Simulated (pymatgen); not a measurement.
# X-ray powder lines of FeSi₂

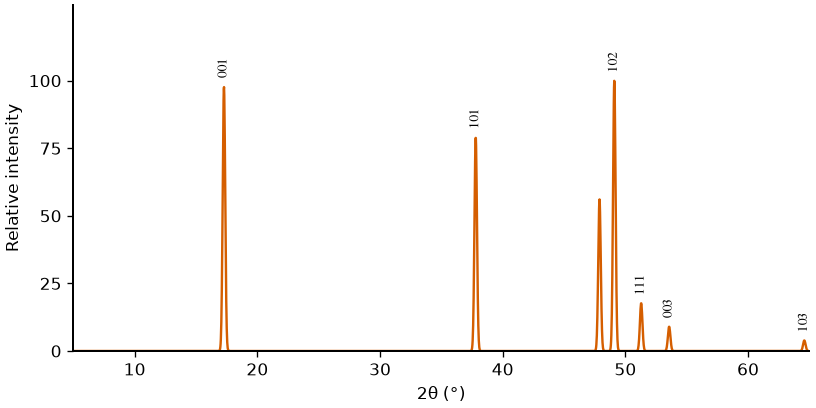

Linzhiite (FeSi₂) (space group P4/mmm, No. 123); a = 2.684 Å and c = 5.128 Å. This is a computed pattern, not a measured one: kinematic X-ray intensities for Cu Kα₁ radiation (1.5406 Å) from 5° to 65°, with B factors of 1.0 to 1.1 Å² and neutral spherical atoms. Lines under 0.5 % of the strongest are left out. Each line is drawn as a peak 0.24° wide.

The highest line, (102), stands at 2θ = 49.10° (d = 1.854 Å). The next strongest, (001) at 17.28°, reaches 98 % of it. The first line, (001) at 17.28°, comes from the widest-spaced planes that reflect noticeably, 5.128 Å apart. The lines (001) and (003) are orders of reflection by the same planes, stacked along the long c axis.

```
2θ (°)  d (Å)  hkl  planes  relative intensity
 17.28  5.128  001       2                  98
 37.80  2.378  101       8                  79
 47.89  1.898  110       4                  56
 49.10  1.854  102       8                 100
 51.29  1.780  111       8                  18
 53.57  1.709  003       2                   9
 64.59  1.442  103       8                   4
```

The run (pymatgen, X-ray powder pattern, FeSi2) took 1.3 s on 1 thread of Arm Neoverse V2, shared host.
